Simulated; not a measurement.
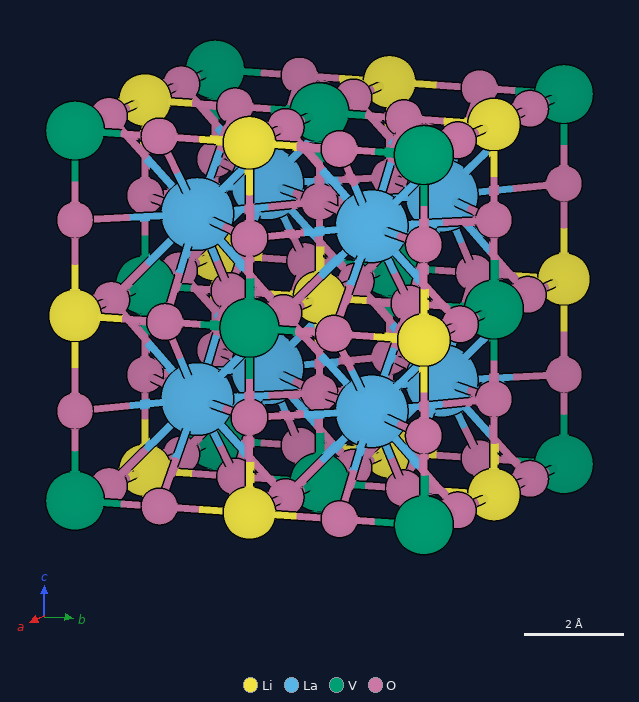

The structure as given in the input (ball-and-stick view of the cell 4 times as large as that of the calculation, set on its symmetry axes, seen slightly off an axis).

**Geometry relaxation, with input and output: LiLa2VO6 (part 1 of 2)**

LiLa2VO6 (Fm-3m, 10 atoms in the cell), computed with DFT r2SCAN, scalar-relativistic, plane waves, PAW, no spin polarisation.

The structure derives from a Materials Project entry.

Output:
```
Engine: dft, x86_64-unknown-linux-gnu
Pseudopotentials: kind: paw
Pseudopotential: Li, paw, valence charge 3, recommended cutoff 500 eV (meta_gga), Li.paw
Pseudopotential: La, paw, valence charge 11, recommended cutoff 500 eV (meta_gga), La.paw
Pseudopotential: V, paw, valence charge 13, recommended cutoff 500 eV (meta_gga), V.paw
Pseudopotential: O, paw, valence charge 6, recommended cutoff 500 eV (meta_gga), O.paw
Functional definition: r2SCAN
  parameter k0 = 0.174
  parameter k1 = 0.065
  parameter a1 = 4.9479
  exchange = r2scan_x(k0 = k0, k1 = k1, a1 = a1)
  correlation = r2scan_c
Crystal: 10 atoms, lattice volume = 112.285 Å³
Basis set: ecut = 500 eV, 2741 PW (Γ), exchange–correlation on 160×160×160 points (64 copies of the dense FFT grid, shifted against one another)
Bands: 47, of which v1, the nominal top of the filled ones, is band 37 counted from 1 (36 counted from 0)
Symmetry: 48 space group operations
Space group: Fm-3m (ITA 225), of the structure as read, at distance tolerance 4.8e-5 Å
k-points: 16 of 216
Non-local potential: Li, projectors of the file, l = 0: 3, l = 1: 2, l = 2: 1
Non-local potential: La, projectors of the file, l = 0: 3, l = 1: 2, l = 2: 2, l = 3: 3
Non-local potential: V, projectors of the file, l = 0: 3, l = 1: 2, l = 2: 3, l = 3: 1
Non-local potential: O, projectors of the file, l = 0: 2, l = 1: 2, l = 2: 1
PAW form: soft (Blöchl's): semilocal exchange-correlation on the pseudo side does not see the compensation charge
PAW frozen core: La, regenerated for the run's functional (the file was generated under x = pbe(κ = 0.804, μ = 0.2195149727645171), c = pbe(β = 0.06672455060314922))
PAW frozen core: V, regenerated for the run's functional (the file was generated under x = pbe(κ = 0.804, μ = 0.2195149727645171), c = pbe(β = 0.06672455060314922))
PAW frozen core: O, regenerated for the run's functional (the file was generated under x = pbe(κ = 0.804, μ = 0.2195149727645171), c = pbe(β = 0.06672455060314922))
PAW one-centre angular grid: Li, 302 points (default); XC on 327 of its mesh's 2665 points in the sphere
PAW one-centre angular grid: La, 974 points (default); XC on 160 Gauss nodes
PAW one-centre angular grid: V, 590 points (default); XC on 160 Gauss nodes
PAW one-centre angular grid: O, 302 points (default); XC on 160 Gauss nodes
Initial density: superposition of atomic densities (neutral atoms: chi_scale 0, normalization atom), corrected by the library's trained network
Initial wavefunctions: pseudopotential atomic-orbital guess
Functional: x = r2scan, c = r2scan; τ floored in thin density (d = 2e-4 eV/Å³)
SCF iter   1: F=—  HF=-19078.908703 eV  |F-HF|=—  |Δ(HF+E_count)|=         —  Δρ=2.94e-2  dr2=1.30e0  dr2_τ=5.17e-1  ethr=1.77e-3  ⟨swp⟩=5.9  Hψ=2713  notcnv=0
preconditioner: auto → Resta (q_TF=auto, 2.545 Å⁻¹)  ε∞=5.8  [insulator: Δε(μ)=2.650 eV  Ē_g=12.399 eV  σ=0.020 eV  W_gap=1.00  n_scr=26 (ndim 8)  ℏωp=27.1 eV  f_vac=0.000  D(μ)=0.00/eV (n_scr^D=0)  ε∞_Penn≈5.8]
SCF iter   2: F=—  HF=-19079.145336 eV  |F-HF|=—  |Δ(HF+E_count)|=   2.37e-1  Δρ=2.59e-2  dr2=8.06e-1  dr2_τ=8.51e-2  ethr=1.75e-3  ⟨swp⟩=4.1  Hψ=1631  notcnv=0  defer=71
SCF iter   3: F=—  HF=-19079.049892 eV  |F-HF|=—  |Δ(HF+E_count)|=   9.54e-2  Δρ=5.51e-3  dr2=3.57e-2  dr2_τ=1.28e-3  ethr=1.09e-3  ⟨swp⟩=3.5  Hψ=1111  notcnv=0  defer=71
SCF iter   4: F=—  HF=-19079.044297 eV  |F-HF|=—  |Δ(HF+E_count)|=   5.59e-3  Δρ=3.17e-3  dr2=1.21e-2  dr2_τ=5.50e-4  ethr=4.82e-5  ⟨swp⟩=4.2  Hψ=1492  notcnv=0  defer=71
SCF iter   5: F=—  HF=-19079.042913 eV  |F-HF|=—  |Δ(HF+E_count)|=   1.38e-3  Δρ=3.42e-4  dr2=1.76e-4  dr2_τ=1.88e-5  ethr=1.64e-5  ⟨swp⟩=2.8  Hψ=1060  notcnv=0  defer=71
SCF iter   6: F=—  HF=-19079.042910 eV  |F-HF|=—  |Δ(HF+E_count)|=   3.64e-6  Δρ=2.24e-4  dr2=7.45e-5  dr2_τ=2.16e-6  ethr=2.38e-7  ⟨swp⟩=2.0  Hψ=1249  notcnv=0  defer=71
SCF iter   7: F=—  HF=-19079.042898 eV  |F-HF|=—  |Δ(HF+E_count)|=   1.19e-5  Δρ=1.32e-4  dr2=2.76e-5  dr2_τ=6.99e-7  ethr=1.01e-7  ⟨swp⟩=2.0  Hψ=779  notcnv=0  defer=71
SCF iter   8: F=—  HF=-19079.042894 eV  |F-HF|=—  |Δ(HF+E_count)|=   3.65e-6  Δρ=1.19e-5  dr2=1.84e-7  dr2_τ=1.50e-8  ethr=3.73e-8  ⟨swp⟩=2.1  Hψ=888  notcnv=0  defer=71
SCF iter   9: F=-19079.042894 eV  HF=-19079.042894 eV  |F-HF|=2.85e-8  |Δ(HF+E_count)|=   1.58e-9  Δρ=4.69e-6  dr2=3.16e-8  dr2_τ=9.31e-10  ethr=1.35e-10  ⟨swp⟩=18.4  Hψ=5668  notcnv=0
SCF 1 converged in 9 iterations: F = -19079.042894 eV  dr2 = 3.16e-8
  greatest PAW one-centre occupation: 1.000 electrons in one spin orbital (limit 2), on the V atom at site 3 (counted from 0), in its partial waves of l = 0
relax step   1: F+E_penalty+E_count = -19079.04289422 eV  Δ(F+E_penalty+E_count) = +0.000e0 eV  max|allowed force component| = 3.296e-2 eV/Å  Δτ_max = 0.0000 Å  P = +0.052 GPa  Ω = 112.285 Å³  (9 SCF iters, dr2 threshold 1.00e-7 eV, accepted)
Crystal: 10 atoms, lattice volume = 112.409 Å³
Basis set: ecut = 500 eV, 2837 PW (Γ), exchange–correlation on 160×160×160 points (64 copies of the dense FFT grid, shifted against one another)
Initial density: handed on by an earlier stage of this run
Initial wavefunctions: those handed on with the density
iter 1 solved again at ethr=1.23e-8 eV; its pass at ethr=3.10e-3 eV (dr2=9.07e-6 eV) is discarded
SCF iter   1: F=—  HF=-19079.042892 eV  |F-HF|=—  |Δ(HF+E_count)|=         —  Δρ=1.00e-4  dr2=9.48e-6  dr2_τ=3.33e-4  ethr=1.23e-8  ⟨swp⟩=2.0  Hψ=3777  notcnv=0
preconditioner: auto → Resta (q_TF=auto, 2.545 Å⁻¹)  ε∞=6.2  [insulator: Δε(μ)=2.024 eV  Ē_g=11.893 eV  σ=0.020 eV  W_gap=1.00  n_scr=26 (ndim 8)  ℏωp=27.1 eV  f_vac=0.000  D(μ)=0.00/eV (n_scr^D=0)  ε∞_Penn≈6.2]
SCF iter   2: F=—  HF=-19079.042957 eV  |F-HF|=—  |Δ(HF+E_count)|=   6.57e-5  Δρ=5.79e-5  dr2=1.90e-6  dr2_τ=3.51e-7  ethr=1.23e-8  ⟨swp⟩=2.0  Hψ=1344  notcnv=0
SCF iter   3: F=—  HF=-19079.042958 eV  |F-HF|=—  |Δ(HF+E_count)|=   2.39e-7  Δρ=3.25e-5  dr2=1.08e-6  dr2_τ=8.03e-8  ethr=2.57e-9  ⟨swp⟩=2.0  Hψ=1190  notcnv=0
SCF iter   4: F=—  HF=-19079.042958 eV  |F-HF|=—  |Δ(HF+E_count)|=   1.46e-7  Δρ=1.92e-5  dr2=3.49e-7  dr2_τ=5.13e-8  ethr=1.46e-9  ⟨swp⟩=2.4  Hψ=1250  notcnv=0
SCF iter   5: F=-19079.042958 eV  HF=-19079.042958 eV  |F-HF|=2.44e-8  |Δ(HF+E_count)|=   2.18e-8  Δρ=6.19e-6  dr2=3.89e-8  dr2_τ=1.54e-9  ethr=9.18e-11  ⟨swp⟩=7.0  Hψ=4820  notcnv=0
SCF 2 converged in 5 iterations: F = -19079.042958 eV  dr2 = 3.89e-8
relax step   2: F+E_penalty+E_count = -19079.04295772 eV  Δ(F+E_penalty+E_count) = -6.351e-5 eV  max|allowed force component| = 6.515e-3 eV/Å  Δτ_max = 0.0011 Å  P = -0.054 GPa  Ω = 112.409 Å³  energy of the carried Pulay correction = -6.437e-5 eV  (5 SCF iters, dr2 threshold 6.79e-8 eV, accepted)
Crystal: 10 atoms, lattice volume = 112.376 Å³
iter 1 solved again at ethr=5.12e-9 eV; its pass at ethr=3.10e-3 eV (dr2=3.79e-6 eV) is discarded
SCF iter   1: F=—  HF=-19079.042975 eV  |F-HF|=—  |Δ(HF+E_count)|=         —  Δρ=5.80e-5  dr2=3.10e-6  dr2_τ=1.15e-5  ethr=5.12e-9  ⟨swp⟩=2.0  Hψ=3570  notcnv=0
preconditioner: auto → Resta (q_TF=auto, 2.545 Å⁻¹)  ε∞=6.2  [insulator: Δε(μ)=2.027 eV  Ē_g=11.896 eV  σ=0.020 eV  W_gap=1.00  n_scr=26 (ndim 8)  ℏωp=27.1 eV  f_vac=0.000  D(μ)=0.00/eV (n_scr^D=0)  ε∞_Penn≈6.2]
SCF iter   2: F=—  HF=-19079.042980 eV  |F-HF|=—  |Δ(HF+E_count)|=   5.45e-6  Δρ=3.19e-5  dr2=1.33e-6  dr2_τ=1.76e-7  ethr=4.19e-9  ⟨swp⟩=2.0  Hψ=1344  notcnv=0
SCF iter   3: F=—  HF=-19079.042980 eV  |F-HF|=—  |Δ(HF+E_count)|=   1.18e-7  Δρ=1.22e-5  dr2=1.20e-7  dr2_τ=6.44e-9  ethr=1.79e-9  ⟨swp⟩=2.0  Hψ=893  notcnv=0
SCF iter   4: F=—  HF=-19079.042980 eV  |F-HF|=—  |Δ(HF+E_count)|=   3.80e-9  Δρ=4.51e-6  dr2=1.73e-8  dr2_τ=1.97e-9  ethr=1.62e-10  ⟨swp⟩=2.0  Hψ=1191  notcnv=0
SCF iter   5: F=-19079.042980 eV  HF=-19079.042980 eV  |F-HF|=2.11e-10  |Δ(HF+E_count)|=   2.76e-9  Δρ=1.23e-6  dr2=1.39e-9  dr2_τ=9.89e-11  ethr=9.77e-12  ⟨swp⟩=6.9  Hψ=3809  notcnv=0
SCF 3 converged in 5 iterations: F = -19079.042980 eV  dr2 = 1.39e-9
relax step   3: F+E_penalty+E_count = -19079.04298038 eV  Δ(F+E_penalty+E_count) = -2.266e-5 eV  max|allowed force component| = 2.186e-3 eV/Å  Δτ_max = 0.0001 Å  P = +0.018 GPa  Ω = 112.376 Å³  energy of the carried Pulay correction = -4.724e-5 eV  (5 SCF iters, dr2 threshold 7.23e-9 eV, accepted)
Initial wavefunctions: pseudopotential atomic-orbital guess (no wavefunctions were taken with the density)
iter 1 solved again at ethr=2.27e-8 eV; its pass at ethr=3.10e-3 eV (dr2=1.68e-5 eV) is discarded
SCF iter   1: F=—  HF=-19079.043085 eV  |F-HF|=—  |Δ(HF+E_count)|=         —  Δρ=7.12e-5  dr2=1.17e-7  dr2_τ=1.72e-8  ethr=2.27e-8  ⟨swp⟩=4.4  Hψ=5212  notcnv=0
preconditioner: auto → Resta (q_TF=auto, 2.545 Å⁻¹)  ε∞=6.2  [insulator: Δε(μ)=2.026 eV  Ē_g=11.895 eV  σ=0.020 eV  W_gap=1.00  n_scr=26 (ndim 8)  ℏωp=27.1 eV  f_vac=0.000  D(μ)=0.00/eV (n_scr^D=0)  ε∞_Penn≈6.2]
SCF iter   2: F=—  HF=-19079.043108 eV  |F-HF|=—  |Δ(HF+E_count)|=   2.31e-5  Δρ=3.60e-5  dr2=2.70e-8  dr2_τ=7.88e-7  ethr=1.58e-10  ⟨swp⟩=2.1  Hψ=1338  notcnv=0
SCF iter   3: F=—  HF=-19079.043115 eV  |F-HF|=—  |Δ(HF+E_count)|=   6.88e-6  Δρ=3.00e-6  dr2=1.50e-9  dr2_τ=4.66e-9  ethr=3.64e-11  ⟨swp⟩=2.0  Hψ=1328  notcnv=0
SCF iter   4: F=—  HF=-19079.043115 eV  |F-HF|=—  |Δ(HF+E_count)|=   4.11e-8  Δρ=6.21e-7  dr2=3.49e-10  dr2_τ=5.88e-11  ethr=2.02e-12  ⟨swp⟩=2.0  Hψ=1314  notcnv=0
SCF iter   5: F=—  HF=-19079.043115 eV  |F-HF|=—  |Δ(HF+E_count)|=  4.44e-10  Δρ=5.67e-7  dr2=3.63e-10  dr2_τ=3.42e-11  ethr=1.00e-12  ⟨swp⟩=10.1  Hψ=3991  notcnv=0
SCF iter   6: F=-19079.043115 eV  HF=-19079.043115 eV  |F-HF|=7.28e-12  |Δ(HF+E_count)|=  2.18e-11  Δρ=5.84e-8  dr2=3.33e-12  dr2_τ=2.59e-13  ethr=1.00e-12  ⟨swp⟩=4.9  Hψ=3521  notcnv=0
SCF 4 converged in 6 iterations: F = -19079.043115 eV  dr2 = 3.33e-12
relax step   4: F+E_penalty+E_count = -19079.04311470 eV  Δ(F+E_penalty+E_count) = -1.343e-4 eV  max|allowed force component| = 2.169e-3 eV/Å  Δτ_max = 0.0000 Å  P = +0.016 GPa  Ω = 112.376 Å³  stress off target by 1.64e-2 GPa  SCF on the basis re-selected at this cell (its energy is not comparable with the rows above)  (6 SCF iters)
```

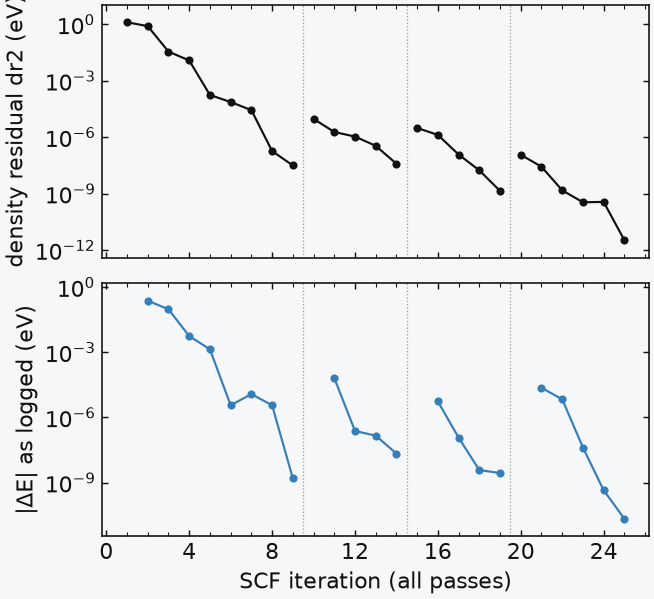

Convergence of the self-consistent field: density residual dr2 and size of the energy change against the SCF iteration. The dotted lines part the SCF passes of the relaxation: geometry steps, rejected trials and re-solves on a re-selected basis. The passes take 9, 5, 5 and 6 iterations.

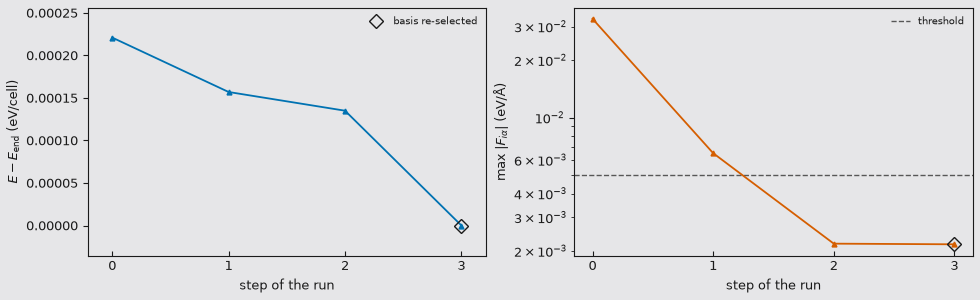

Progress of the relaxation, step by step (the first geometry is step 0 here and step 1 in the log). Over 2 geometry steps the energy falls by 0.1 meV per cell of the calculation. The largest force component goes from 0.033 to 0.0022 eV/Å. The pressure goes from 0.05 to 0.02 GPa. No atom moves by more than 0.005 Å relative to the cell. A last SCF at the same geometry on a re-selected plane-wave basis shifts the energy by −0.1 meV per cell of the calculation.

```
basis re-selected at this cell: Δ(F+E_penalty+E_count) = -1.343e-4 eV, ΔP = -0.001 GPa vs the last step (what re-selecting the basis moved, of the pressure what is left beyond the Pulay correction that the steps carried, after the strain that the cell walked since its last selection, with what the two solves' SCF thresholds leave and, on support functions, any second-order correction that the steps lacked; it is no measure of the basis error at this ecutwfc). This SCF's stress stands 1.64e-2 GPa from its target on what of the cell is left free (relax.cell.stress_tol is 5.00e-2 GPa) and its largest allowed force component is 2.17e-3 eV/Å (relax.f_tol is 5.00e-3 eV/Å): within both
SCF converged after 6 iterations
Free energy (F): -19079.043115 eV
Harris-Foulkes:  -19079.043115 eV  (|F-HF|=7.28e-12)
Internal energy: -19079.043115 eV  (E = F + TS)
E sigma→0 (E₀):  -19079.043115 eV
Fermi energy:    11.882830 eV
--- Per-component energies (eV) ---
  E_band       = -252.492168
  E_kinetic    = 1806.288985
  E_local      = -3732.853892  (includes V_loc(G=0)·N_el)
  E_nonlocal   = 385.568932
  E_hartree    = 1471.062117
  E_xc         = -849.499112
  E_vxc        = -1164.136195  (∫ρ·V_xc dr)
  E_paw        = -12973.264117  (= ΣΔE_a)
  E_vpaw       = -559.730294  (= ΣTr[D̂ρ^β])
  E_aug_tail   = 0.006126  (compensation charges beyond the density's cutoff)
  E_vtau       = 70.239878  (kinetic-family band-sum trace: ∫τ·v_τ [+ j·A + Jᵃ·Aᵃ] dr)
  E_ewald      = -5186.031752
  E_core_change = -0.320402  (= ΣΔE_core)
  E_smearing   = -0.000000  (= −TS)
  E_closure    = 0.000000  (closes the sum)
  Σ components = -19079.043115   (vs F -19079.043115, Δ=0.00e0)
```

Cost: the r2SCAN cell relaxation behind this (10 atoms in its input) took 35 s (wall time) on 4 threads of Intel Xeon at 2.5 GHz (Skylake/Cascade Lake), with a peak memory of 0.86 GiB. Command: `dft run input.yaml --threads 4 --pin off --max-ram 10240MiB --backend cpu --events-out ev --progress --plain --runs-dir out`. The host was shared with other jobs. The program was a development build.
